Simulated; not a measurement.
In doubt: masses and optical values from hybrid runs of this build are listed as unsure, which bears on the screening that GW takes from such a start.

SnS2 (P6_3mc), computed twice by G0W0.

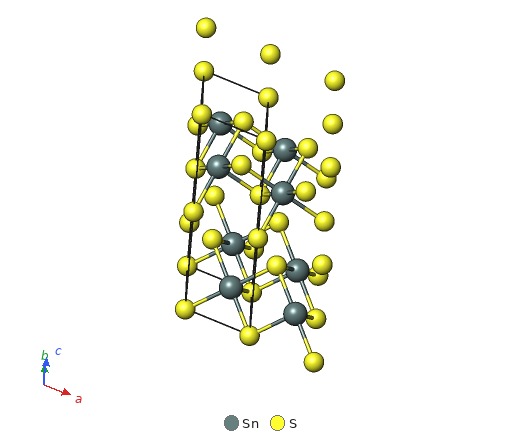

The structure (tin teal, sulfur yellow). Bonds to atoms that aren't drawn are left out. 2×2×1 cells are drawn. Some periodic images of atoms are drawn too.

```
Sn S
1.0
     3.63295    0.00000    0.00000
    -1.81648    3.14623    0.00000
     0.00000    0.00000   11.43015
Sn S
2 4
Direct
  0.33333 0.66667 0.62510
  0.66667 0.33333 0.12510
  0.66667 0.33333 0.75324
  0.33333 0.66667 0.25324
  0.00000 0.00000 0.99666
  0.00000 0.00000 0.49666
```

The structure was relaxed with LDA. This is not the form that SnS2 usually takes at ambient conditions. The runs that relaxed it are not among those shown. PAW set soft_2, made with PBE.

The first (start HSE06, 6×6×2 mesh, 389 empty bands, screening to 120 eV; 1 × NVIDIA H100 80GB HBM3 (shared by 6 runs) with 3 threads of AMD EPYC 7R13 (Zen 3), shared host) gave, on its mesh: starting gap 1.90 eV, G0W0 gap 2.21 eV, RPA ε∞ (mean) 6.11, 57 s.

**Question.** The second changes start from HSE06 to PBE0. What does it give?

It gave: starting gap 2.59 eV, G0W0 gap 2.39 eV, RPA ε∞ (mean) 5.52, 64 s. The G0W0 gap moves by +0.17 eV, +0.69 eV from the start and −0.52 eV from the correction. Σc changes by −0.10 eV at the valence top and +0.06 eV at the conduction bottom, and Σx − Vxc between them by −0.67 eV.

Limits: not at the basis limit; no spin-orbit coupling.

[Paths, hosts, dates, memory and timing lines, banners, echoed tables and standing remarks are left out of the program output.]

[Logs are printed without paths, hosts, clocks, repeated set-up lines and the standing remarks that a program may print on its own settings, such as how far it seeks lower states.]

[Runs of the session that timed out or met a known fault of the program may be left out.]

[Cells called generated may have been cut or substituted from an entry of the Crystallography Open Database or the Materials Project.]

[Hosts, paths, dates, database ids (printed as entryN), source tags and the programs' standing remarks are cut or masked in the printed files.]
